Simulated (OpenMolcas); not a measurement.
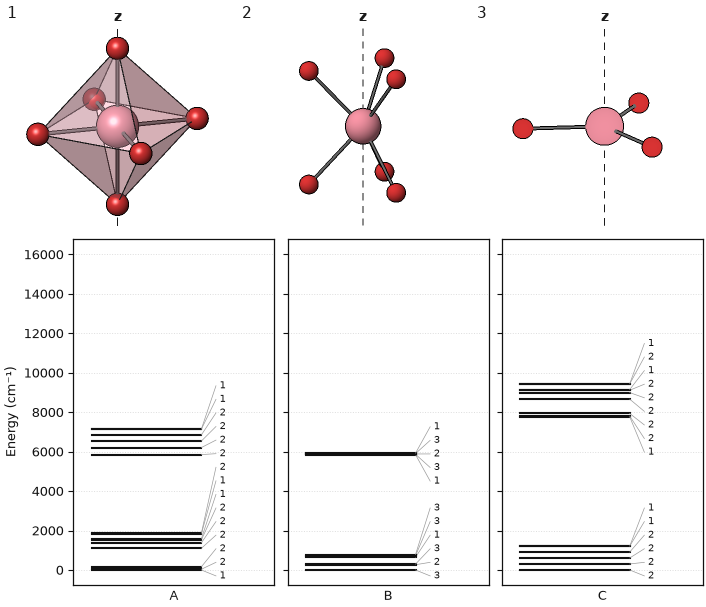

Co³⁺ (3d⁶) among point charges in three arrangements (top) and its lowest levels in each (bottom, numbers are degeneracies). The calculation used state-averaged SS-CASPT2, IPEA shift 0.25, imaginary shift 0.1 hartree, closed shells 3s 3p correlated, active space 6 electrons in the shell 3d, basis ANO-RCC-VDZP, DKH2 scalar Hamiltonian, spin-orbit coupling by RASSI with atomic mean-field integrals (OpenMolcas).

(1) 6 point charges of −2 e at 1.92 Å, arranged as: octahedron (Oh)
(2) 6 point charges of −2.2 e at 2.19 Å, arranged as: trigonal prism (D3h), axial distortion 0.88
(3) 3 point charges of −1.6 e at 2.11 Å, arranged as: trigonal planar (D3h)

**Match the level schemes to the arrangements.**

A is (3). The ground level is A₁, non-degenerate, 100 % from states of spin multiplicity 5. The next level lies at 37 cm⁻¹ (E). B is (1). The ground level is T₂, 3-fold degenerate, 100 % from states of spin multiplicity 5. The next level lies at 267 cm⁻¹ (E). C is (2). The ground level is E, doubly degenerate, 100 % from states of spin multiplicity 5. Its principal g values are 0.00, 0.00 and 12.00, easy-axis. The next level lies at 306 cm⁻¹.

Limits of the model: point charges lack covalency, field too small at true ligand charges; small active space favours high spin, ground spin may be wrong.

Cost: 3 timed runs behind this needed 6.8 to 8.2 s of wall time each, on one thread (processor not recorded). Launch command: `OMP_NUM_THREADS=1 MOLCAS_MEM=1689 MOLCAS_PROJECT=a pymolcas a.inp > a.log`.
